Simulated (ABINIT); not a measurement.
# Zero-point renormalisation of the gap of ScF3 by perturbation theory

Wanted: Fan–Migdal and Debye–Waller terms at the band edges of ScF3, and their convergence with the wavevector mesh.

Method: DFT LDA, scalar-relativistic, plane waves, PseudoDojo norm-conserving pseudopotentials, in ABINIT 10.8.3.

## Step 1: Set-up

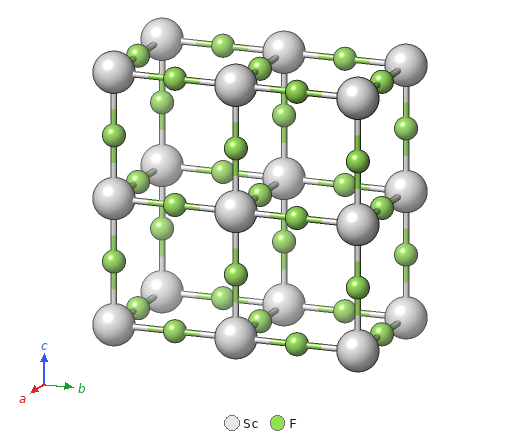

The cell as given, slightly off an axis (scandium white, fluorine green). 1×2×2 cells are drawn. Some periodic images of atoms are drawn too.

## Step 2: Relaxing the structure

Gaps and masses hang on the geometry, which is therefore relaxed at this level first.

File relax.abi:

```
# relaxation
ionmov 2
optcell 2
ecutsm 0.5
dilatmx 1.08
ntime 40
tolmxf 2.0d-06
tolvrs 1.0d-14
prtwf 0
prtden 0
chksymtnons 0

# basis, mesh and filling
ecut 42.0
ngkpt 4 4 4
nshiftk 1
shiftk 0.0 0.0 0.0
istwfk *1
occopt 1
nband 16
nstep 100
diemac 9.0
prtebands 0
prtgsr 0

# cell and atoms
acell 7.582431589 7.582431589 7.582431589
rprim 
    1.0 0.0 0.0
    0.0 1.0 0.0
    0.0 0.0 1.0
ntypat 2
znucl 21 9
natom 4
typat 1 2 2 2
xred 
    0.0 0.0 0.0
    0.5 0.0 0.0
    0.0 0.5 0.0
    0.0 0.0 0.5
pp_dirpath "./pseudo"
pseudos "Sc.upf, F.upf"
```

Run with:

```console
$ OMP_NUM_THREADS=1 mpirun -n 8 abinit relax.abi > relax.log
```

Numbers of over 12 decimals in the logs are rounded to 6 here.

What it wrote:

```text
- input  file    -> relax.abi
- output file    -> relax.abo
- root for input  files -> relaxi
- root for output files -> relaxo

 Symmetries : space group Pm -3 m (#221); Bravais cP (primitive cubic)
================================================================================
 Values of the parameters that define the memory need of the present run
     intxc =       0    ionmov =       2      iscf =       7    lmnmax =       6
[...]
xangst      0.0000000000E+00  0.0000000000E+00  0.0000000000E+00
[...]
xcart      0.0000000000E+00  0.0000000000E+00  0.0000000000E+00
[...]
xred      0.0000000000E+00  0.0000000000E+00  0.0000000000E+00
[...]
0.0000000000E+00  5.0000000000E-01  0.0000000000E+00
                       0.0000000000E+00  0.0000000000E+00  5.0000000000E-01
            znucl       21.00000    9.00000

================================================================================
[key lines of the parts left out:]
pressure_GPa:  -1.9476E-07
Total energy (etotal) [Ha]= -1.22422911105019E+02
```

Wall time 48 s (8 MPI ranks of Arm Neoverse V1, shared host); peak memory 0.09 GiB.

Relaxation path:

```csv
step,energy less that of the first step (eV),largest force (eV/Å),volume (Å³)
1,0.0000,0.0000,64.60
2,-0.0104,0.0000,63.98
3,-0.0203,0.0000,62.53
4,-0.0203,0.0000,62.59
5,-0.0203,0.0000,62.59
```

```csv
"conventional cell, symmetrised",before,after,change
a (Å),4.012,3.970,-1.0 %
b (Å),4.012,3.970,-1.0 %
c (Å),4.012,3.970,-1.0 %
volume (Å³/atom),16.15,15.65,-3.1 %
```

This step gave:

```yaml
free_energy: -3331.2971 eV
volume_per_atom: 15.65 Å³
pressure: -1.95e-7 GPa
```

The cell shrank by 3.1 % in volume.

## Step 3: Ground state

The ground state, with its potential written out for the Sternheimer part of the self-energy.

File gs.abi:

```
# ground state
tolvrs 1.0d-16
prtden 1
prtwf 1

# basis, mesh and filling
ecut 42.0
ngkpt 6 6 6
nshiftk 1
shiftk 0.0 0.0 0.0
istwfk *1
occopt 1
nband 16
nstep 100
diemac 9.0
prtebands 0
prtgsr 0

# cell and atoms
acell 7.50303207 7.50303207 7.50303207
rprim 
    1.0 0.0 0.0
    0.0 1.0 0.0
    0.0 0.0 1.0
ntypat 2
znucl 21 9
natom 4
typat 1 2 2 2
xred 
    0.0 0.0 0.0
    0.5 0.0 0.0
    0.0 0.5 0.0
    0.0 0.0 0.5
pp_dirpath "./pseudo"
pseudos "Sc.upf, F.upf"

prtpot 1
```

Run with:

```console
$ OMP_NUM_THREADS=1 mpirun -n 8 abinit gs.abi > gs.log
```

What it wrote:

```text
- input  file    -> gs.abi
- output file    -> gs.abo
- root for input  files -> gsi
- root for output files -> gso

 Symmetries : space group Pm -3 m (#221); Bravais cP (primitive cubic)
================================================================================
 Values of the parameters that define the memory need of the present run
     intxc =       0    ionmov =       0      iscf =       7    lmnmax =       6
     lnmax =       6     mgfft =      45  mpssoang =       3    mqgrid =    3001
[...]
0.02778    0.00463
           xangst      0.0000000000E+00  0.0000000000E+00  0.0000000000E+00
[...]
xcart      0.0000000000E+00  0.0000000000E+00  0.0000000000E+00
[...]
xred      0.0000000000E+00  0.0000000000E+00  0.0000000000E+00
[...]
0.0000000000E+00  5.0000000000E-01  0.0000000000E+00
                       0.0000000000E+00  0.0000000000E+00  5.0000000000E-01
            znucl       21.00000    9.00000

================================================================================
[key lines of the parts left out:]
pressure_GPa:  -2.2591E-02
```

The job ended after 18 s (8 MPI ranks; peak memory 0.09 GiB; 2.4 min of CPU time).

This step gave:

| Quantity | Value |
| --- | --- |
| free energy | -3331.2987 eV |
| pressure | -0.02259 GPa |

The run ends at a pressure of -0.02 GPa.

## Step 4: Phonons and first-order potentials

Phonons and first-order potentials on the 3×3×3 mesh, with the field response for the long-range dipole terms.

File dfpt.abi:

```
ndtset 5

# common to the responses
getwfk_filepath "gso_WFK"
nqpt 1
kptopt 3
rfphon 1
rfatpol 1 4
rfdir 1 1 1
tolvrs 1.0d-08
prtpot 1
prtwf 0
prepgkk 0

# d/dk
qpt1 0.0 0.0 0.0
kptopt1 2
rfphon1 0
rfelfd1 2
iscf1 -3
tolvrs1 0.0
tolwfr1 1.0d-18
prtwf1 1
prtpot1 0

# zone centre: displacements and field
qpt2 0.0 0.0 0.0
kptopt2 2
rfelfd2 3
getddk2 1

# the other wavevectors
qpt3 0.3333333333 0.0 0.0
qpt4 0.3333333333 0.3333333333 0.0
qpt5 0.3333333333 0.3333333333 0.3333333333
getwfq_filepath3 "gso_WFK"
getwfq_filepath4 "gso_WFK"
getwfq_filepath5 "gso_WFK"

# basis, mesh and filling
ecut 42.0
ngkpt 6 6 6
nshiftk 1
shiftk 0.0 0.0 0.0
istwfk *1
occopt 1
nband 16
nstep 100
diemac 9.0
prtebands 0
prtgsr 0

# cell and atoms
acell 7.50303207 7.50303207 7.50303207
rprim 
    1.0 0.0 0.0
    0.0 1.0 0.0
    0.0 0.0 1.0
ntypat 2
znucl 21 9
natom 4
typat 1 2 2 2
xred 
    0.0 0.0 0.0
    0.5 0.0 0.0
    0.0 0.5 0.0
    0.0 0.0 0.5
pp_dirpath "./pseudo"
pseudos "Sc.upf, F.upf"
```

Run with:

```console
$ OMP_NUM_THREADS=1 mpirun -n 8 abinit dfpt.abi > dfpt.log
```

What it wrote:

```text
- input  file    -> dfpt.abi
- output file    -> dfpt.abo
- root for input  files -> dfpti
- root for output files -> dfpto

 DATASET    1 : space group Pm -3 m (#221); Bravais cP (primitive cubic)
================================================================================
 Values of the parameters that define the memory need for DATASET  1 (RF).
     intxc =       0      iscf =      -3    lmnmax =       6     lnmax =       6
     mgfft =      45  mpssoang =       3    mqgrid =    3001     natom =       4
[...]
[...]
                       outvars : Printing only first  50 k-points.
           xangst      0.0000000000E+00  0.0000000000E+00  0.0000000000E+00
[...]
xcart      0.0000000000E+00  0.0000000000E+00  0.0000000000E+00
[...]
xred      0.0000000000E+00  0.0000000000E+00  0.0000000000E+00
[...]
0.0000000000E+00  5.0000000000E-01  0.0000000000E+00
                       0.0000000000E+00  0.0000000000E+00  5.0000000000E-01
            znucl       21.00000    9.00000

================================================================================
```

Run time: 27 min. Hardware: 8 MPI ranks; peak memory 0.22 GiB; 3.6 h of CPU time.

ε∞:

```
2.27 0.00 0.00
0.00 2.27 0.00
0.00 0.00 2.27
```

The ε∞ is isotropic, 2.27.

## Step 5: Bands for the sum, k-mesh 3×3×3

The sum over wavevectors needs wavefunctions at k + q, with a few empty bands.

File nscf3_26.abi:

```
# bands on the mesh of the sum
iscf -2
getden_filepath "gso_DEN"
tolwfr 1.0d-16
nbdbuf 4
prtwf 1

# basis, mesh and filling
ecut 42.0
ngkpt 3 3 3
nshiftk 1
shiftk 0.0 0.0 0.0
istwfk *1
occopt 1
nband 30
nstep 100
diemac 9.0
prtebands 0
prtgsr 0

# cell and atoms
acell 7.50303207 7.50303207 7.50303207
rprim 
    1.0 0.0 0.0
    0.0 1.0 0.0
    0.0 0.0 1.0
ntypat 2
znucl 21 9
natom 4
typat 1 2 2 2
xred 
    0.0 0.0 0.0
    0.5 0.0 0.0
    0.0 0.5 0.0
    0.0 0.0 0.5
pp_dirpath "./pseudo"
pseudos "Sc.upf, F.upf"
```

Run with:

```console
$ OMP_NUM_THREADS=1 mpirun -n 8 abinit nscf3_26.abi > nscf3_26.log
```

What it wrote:

```text
- input  file    -> nscf3_26.abi
- output file    -> nscf3_26.abo
- root for input  files -> nscf3_26i
- root for output files -> nscf3_26o

 Symmetries : space group Pm -3 m (#221); Bravais cP (primitive cubic)
================================================================================
 Values of the parameters that define the memory need of the present run
     intxc =       0    ionmov =       0      iscf =      -2    lmnmax =       6
     lnmax =       6     mgfft =      45  mpssoang =       3    mqgrid =    3001
[...]
typat      1  2  2  2
              wtk        0.03704    0.22222    0.44444    0.29630
           xangst      0.0000000000E+00  0.0000000000E+00  0.0000000000E+00
[...]
xcart      0.0000000000E+00  0.0000000000E+00  0.0000000000E+00
[...]
xred      0.0000000000E+00  0.0000000000E+00  0.0000000000E+00
[...]
0.0000000000E+00  5.0000000000E-01  0.0000000000E+00
                       0.0000000000E+00  0.0000000000E+00  5.0000000000E-01
            znucl       21.00000    9.00000

================================================================================
```

It took 6.6 s on 8 MPI ranks; peak memory 0.07 GiB.

This step gave:

```
gap on the mesh of this run : 6.557 eV
```

## Step 6: Self-energy, k-mesh 3×3×3, fine mesh 3×3×3

The Fan–Migdal and Debye–Waller terms at the band edges. High empty bands enter by the Sternheimer equation, and the divergence of polar coupling at the zone centre is integrated analytically.

File eph_q3.abi:

```
# electron-phonon self-energy
optdriver 7
eph_task 4
getddb_filepath "merged_DDB"
getdvdb_filepath "merged_DVDB"
getwfk_filepath "nscf3_26o_WFK"
getpot_filepath "gso_POT"
ddb_ngqpt 3 3 3
eph_ngqpt_fine 3 3 3
eph_stern 1
eph_intmeth 1
zcut 0.01 eV
tmesh 0.0 100.0 9
gw_qprange 0
symsigma 1
eph_frohl_ntheta 12
nfreqsp 241
freqspmax 2.4 eV
prtphdos 0
mixprec 1
boxcutmin 1.1
tolwfr 1.0d-14

# basis, mesh and filling
ecut 42.0
ngkpt 3 3 3
nshiftk 1
shiftk 0.0 0.0 0.0
istwfk *1
occopt 1
nband 26
nstep 100
diemac 9.0
prtebands 0
prtgsr 0

# cell and atoms
acell 7.50303207 7.50303207 7.50303207
rprim 
    1.0 0.0 0.0
    0.0 1.0 0.0
    0.0 0.0 1.0
ntypat 2
znucl 21 9
natom 4
typat 1 2 2 2
xred 
    0.0 0.0 0.0
    0.5 0.0 0.0
    0.0 0.5 0.0
    0.0 0.0 0.5
pp_dirpath "./pseudo"
pseudos "Sc.upf, F.upf"
```

File mrgddb.in:

```
merged_DDB
merged
4
dfpto_DS2_DDB
dfpto_DS3_DDB
dfpto_DS4_DDB
dfpto_DS5_DDB
```

File mrgdv.in:

```
merged_DVDB
merged
20
dfpto_DS2_POT1
dfpto_DS2_POT4
dfpto_DS2_POT5
dfpto_DS3_POT1
dfpto_DS3_POT2
dfpto_DS3_POT4
dfpto_DS3_POT5
dfpto_DS3_POT7
dfpto_DS3_POT8
dfpto_DS3_POT9
dfpto_DS4_POT1
dfpto_DS4_POT3
dfpto_DS4_POT4
dfpto_DS4_POT5
dfpto_DS4_POT6
dfpto_DS4_POT10
dfpto_DS4_POT12
dfpto_DS5_POT1
dfpto_DS5_POT4
dfpto_DS5_POT5
```

Run with:

```console
$ OMP_NUM_THREADS=1 mpirun -n 8 abinit eph_q3.abi > eph_q3.log
```

What it wrote:

```text
- input  file    -> eph_q3.abi
- output file    -> eph_q3.abo
- root for input  files -> eph_q3i
- root for output files -> eph_q3o

 Symmetries : space group Pm -3 m (#221); Bravais cP (primitive cubic)
================================================================================
 Values of the parameters that define the memory need of the present run
     intxc =       0    ionmov =       0      iscf =       7    lmnmax =       6
     lnmax =       6     mgfft =      27  mpssoang =       3    mqgrid =    3001
[...]
typat      1  2  2  2
           xangst      0.0000000000E+00  0.0000000000E+00  0.0000000000E+00
[...]
xcart      0.0000000000E+00  0.0000000000E+00  0.0000000000E+00
[...]
xred      0.0000000000E+00  0.0000000000E+00  0.0000000000E+00
[...]
0.0000000000E+00  5.0000000000E-01  0.0000000000E+00
                       0.0000000000E+00  0.0000000000E+00  5.0000000000E-01
             zcut      3.67493222E-04 Hartree
            znucl       21.00000    9.00000

================================================================================
```

It took 9.2 s on 8 MPI ranks; peak memory 0.12 GiB; 73 s of CPU time.

Bands 1 to 16 are filled; E_QP and Z are left blank where the level sits near a pole and the linearised equation fails. Self energy, by row:

```csv
T (K),k1,k2,k3,band,E_KS (eV),E_QP (eV),E_QP - E_KS (eV),Re Sigma(E_KS) (eV),Im Sigma(E_KS) (eV),Z,Fan-Migdal (eV),Debye-Waller (eV)
0,0.3333,0.3333,0.3333,16,-2.357,-,-,0.881,-0.038,-,-13.68,14.56
0,0.3333,0.3333,0.3333,17,5.511,-,-,-0.838,-0.073,-,-5.732,4.894
300,0.3333,0.3333,0.3333,16,-2.357,-,-,1.062,-0.195,-,-61.55,62.61
300,0.3333,0.3333,0.3333,17,5.511,-,-,-0.968,-0.183,-,-21.57,20.6
600,0.3333,0.3333,0.3333,16,-2.357,-,-,1.396,-0.684,-,-121.5,122.9
600,0.3333,0.3333,0.3333,17,5.511,-,-,-1.076,-0.377,-,-41.32,40.24
0,0,0,0,14,-2.75,-,-,0.631,-0.014,-,-11.67,12.3
0,0,0,0,15,-2.75,-,-,0.631,-0.014,-,-11.67,12.3
0,0,0,0,16,-2.75,-,-,0.631,-0.014,-,-11.67,12.3
0,0,0,0,17,4.201,3.867,-0.334,-0.579,-0.007,0.578,-2.926,2.348
0,0,0,0,18,4.201,3.867,-0.334,-0.579,-0.007,0.578,-2.926,2.348
0,0,0,0,19,4.201,3.867,-0.334,-0.579,-0.007,0.578,-2.926,2.348
300,0,0,0,14,-2.75,-2.376,0.374,0.726,-0.037,0.514,-50.52,51.25
300,0,0,0,15,-2.75,-2.376,0.374,0.726,-0.037,0.514,-50.52,51.25
300,0,0,0,16,-2.75,-2.376,0.374,0.726,-0.037,0.514,-50.52,51.25
300,0,0,0,17,4.201,-,-,-0.519,-0.017,-,-10.22,9.698
300,0,0,0,18,4.201,-,-,-0.519,-0.017,-,-10.22,9.698
300,0,0,0,19,4.201,-,-,-0.519,-0.017,-,-10.22,9.698
600,0,0,0,14,-2.75,-2.257,0.493,0.868,-0.077,0.568,-99.36,100.2
600,0,0,0,15,-2.75,-2.257,0.493,0.868,-0.077,0.568,-99.36,100.2
600,0,0,0,16,-2.75,-2.257,0.493,0.868,-0.077,0.568,-99.36,100.2
600,0,0,0,17,4.201,-,-,-0.452,-0.038,-,-19.31,18.86
600,0,0,0,18,4.201,-,-,-0.452,-0.038,-,-19.31,18.86
600,0,0,0,19,4.201,-,-,-0.452,-0.038,-,-19.31,18.86
```

Non-adiabatic Allen-Heine-Cardona theory, fixed cell. Table of shift of the fundamental gap, on the mass shell by temperature:

```csv
temperature (K),"shift of the fundamental gap, on the mass shell (meV)"
0,-1460
100,-1469
200,-1512
300,-1581
400,-1664
500,-1754
600,-1848
700,-1945
800,-2044
```

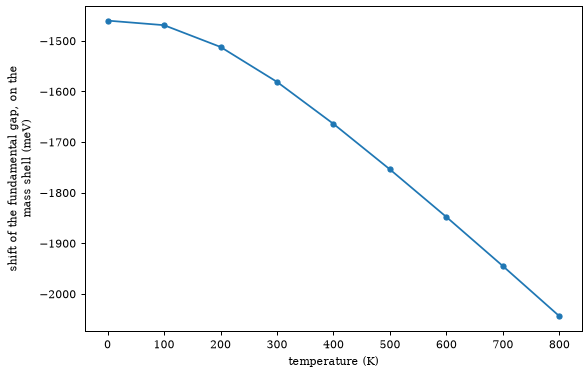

Shift of the fundamental gap, on the mass shell against temperature.

## Step 7: The electron–phonon self-energy, k-mesh 6×6×6, fine mesh 6×6×6

A denser mesh for the sum, with the potentials interpolated from the coarse one.

eph_q6.abi, as its differences from eph_q3.abi of step 6:

```diff
@@ -5,6 +5,6 @@
 getdvdb_filepath "merged_DVDB"
-getwfk_filepath "nscf3_26o_WFK"
+getwfk_filepath "nscf6_26o_WFK"
 getpot_filepath "gso_POT"
 ddb_ngqpt 3 3 3
-eph_ngqpt_fine 3 3 3
+eph_ngqpt_fine 6 6 6
 eph_stern 1
@@ -25,3 +25,3 @@
 ecut 42.0
-ngkpt 3 3 3
+ngkpt 6 6 6
 nshiftk 1
```

Run with:

```console
$ OMP_NUM_THREADS=1 mpirun -n 8 abinit eph_q6.abi > eph_q6.log
```

What it wrote:

```text
- input  file    -> eph_q6.abi
- output file    -> eph_q6.abo
- root for input  files -> eph_q6i
- root for output files -> eph_q6o

 Symmetries : space group Pm -3 m (#221); Bravais cP (primitive cubic)
================================================================================
 Values of the parameters that define the memory need of the present run
     intxc =       0    ionmov =       0      iscf =       7    lmnmax =       6
     lnmax =       6     mgfft =      27  mpssoang =       3    mqgrid =    3001
[...]
typat      1  2  2  2
           xangst      0.0000000000E+00  0.0000000000E+00  0.0000000000E+00
[...]
xcart      0.0000000000E+00  0.0000000000E+00  0.0000000000E+00
[...]
xred      0.0000000000E+00  0.0000000000E+00  0.0000000000E+00
[...]
0.0000000000E+00  5.0000000000E-01  0.0000000000E+00
                       0.0000000000E+00  0.0000000000E+00  5.0000000000E-01
             zcut      3.67493222E-04 Hartree
            znucl       21.00000    9.00000

================================================================================
```

Elapsed: 27 s, on 8 MPI ranks; peak memory 0.14 GiB.

Bands 1 to 16 are filled; E_QP and Z are left blank where the level sits near a pole and the linearised equation fails. Self energy, by row:

```csv
T (K),k1,k2,k3,band,E_KS (eV),E_QP (eV),E_QP - E_KS (eV),Re Sigma(E_KS) (eV),Im Sigma(E_KS) (eV),Z,Fan-Migdal (eV),Debye-Waller (eV)
0,0.5,0.5,0.5,14,-2.196,-,-,0.582,-0.019,-,-13.9,14.48
0,0.5,0.5,0.5,15,-2.196,-,-,0.582,-0.019,-,-13.9,14.48
0,0.5,0.5,0.5,16,-2.196,-,-,0.582,-0.019,-,-13.9,14.48
0,0.5,0.5,0.5,17,5.954,-,-,-0.097,-0.055,-,-5.589,5.492
0,0.5,0.5,0.5,18,5.954,-,-,-0.097,-0.055,-,-5.589,5.492
0,0.5,0.5,0.5,19,5.954,-,-,-0.097,-0.055,-,-5.589,5.492
300,0.5,0.5,0.5,14,-2.196,-,-,0.753,-0.042,-,-61.22,61.97
300,0.5,0.5,0.5,15,-2.196,-,-,0.753,-0.042,-,-61.22,61.97
300,0.5,0.5,0.5,16,-2.196,-,-,0.753,-0.042,-,-61.22,61.97
300,0.5,0.5,0.5,17,5.954,-,-,-0.229,-0.077,-,-22.33,22.1
300,0.5,0.5,0.5,18,5.954,-,-,-0.229,-0.077,-,-22.33,22.1
300,0.5,0.5,0.5,19,5.954,-,-,-0.229,-0.077,-,-22.33,22.1
600,0.5,0.5,0.5,14,-2.196,-,-,1.146,-0.121,-,-120.4,121.6
600,0.5,0.5,0.5,15,-2.196,-,-,1.146,-0.121,-,-120.4,121.6
600,0.5,0.5,0.5,16,-2.196,-,-,1.146,-0.121,-,-120.4,121.6
600,0.5,0.5,0.5,17,5.954,-,-,-0.333,-0.115,-,-43.42,43.09
600,0.5,0.5,0.5,18,5.954,-,-,-0.333,-0.115,-,-43.42,43.09
600,0.5,0.5,0.5,19,5.954,-,-,-0.333,-0.115,-,-43.42,43.09
0,0,0,0,14,-2.75,-,-,0.528,-0.347,-,-11.44,11.97
0,0,0,0,15,-2.75,-,-,0.528,-0.347,-,-11.44,11.97
0,0,0,0,16,-2.75,-,-,0.528,-0.347,-,-11.44,11.97
0,0,0,0,17,4.201,3.997,-0.204,-0.407,-0.01,0.502,-2.584,2.177
0,0,0,0,18,4.201,3.997,-0.204,-0.407,-0.01,0.502,-2.584,2.177
0,0,0,0,19,4.201,3.997,-0.204,-0.407,-0.01,0.502,-2.584,2.177
300,0,0,0,14,-2.75,-,-,0.564,-0.53,-,-48.77,49.33
300,0,0,0,15,-2.75,-,-,0.564,-0.53,-,-48.77,49.33
300,0,0,0,16,-2.75,-,-,0.564,-0.53,-,-48.77,49.33
300,0,0,0,17,4.201,4.007,-0.194,-0.361,-0.025,0.538,-8.464,8.103
300,0,0,0,18,4.201,4.007,-0.194,-0.361,-0.025,0.538,-8.464,8.103
300,0,0,0,19,4.201,4.007,-0.194,-0.361,-0.025,0.538,-8.464,8.103
600,0,0,0,14,-2.75,-,-,0.663,-0.9,-,-95.73,96.4
600,0,0,0,15,-2.75,-,-,0.663,-0.9,-,-95.73,96.4
600,0,0,0,16,-2.75,-,-,0.663,-0.9,-,-95.73,96.4
600,0,0,0,17,4.201,-,-,-0.349,-0.05,-,-16.01,15.66
600,0,0,0,18,4.201,-,-,-0.349,-0.05,-,-16.01,15.66
600,0,0,0,19,4.201,-,-,-0.349,-0.05,-,-16.01,15.66
```

Non-adiabatic Allen-Heine-Cardona theory, fixed cell. Table of shift of the fundamental gap, on the mass shell by temperature:

```csv
temperature (K),"shift of the fundamental gap, on the mass shell (meV)"
0,-989
100,-994
200,-1033
300,-1114
400,-1225
500,-1355
600,-1495
700,-1644
800,-1798
```

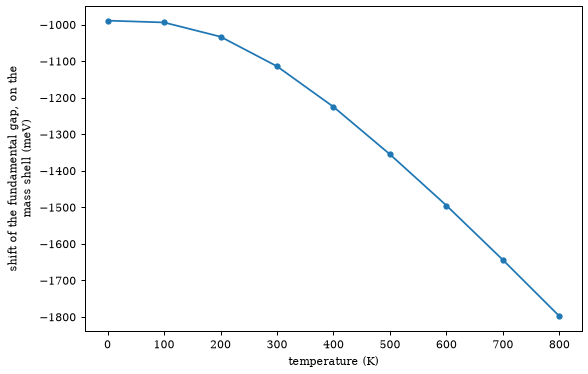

Shift of the fundamental gap, on the mass shell against temperature.

On the mass shell the zero-point shift moves by +471 meV from the mesh before. The band edge has moved to another point of the mesh, so part of the change comes from another state.

[end of part 1 of 3]

[Launcher and loader lines and one remark on files are left out of these logs.]

[Logs are printed without paths, hosts, clocks, repeated set-up lines and the standing remarks that a program may print on its own settings, such as how far it seeks lower states.]

[Hosts, paths, dates, database ids (printed as entryN), source tags and the programs' standing remarks are cut or masked in the printed files.]
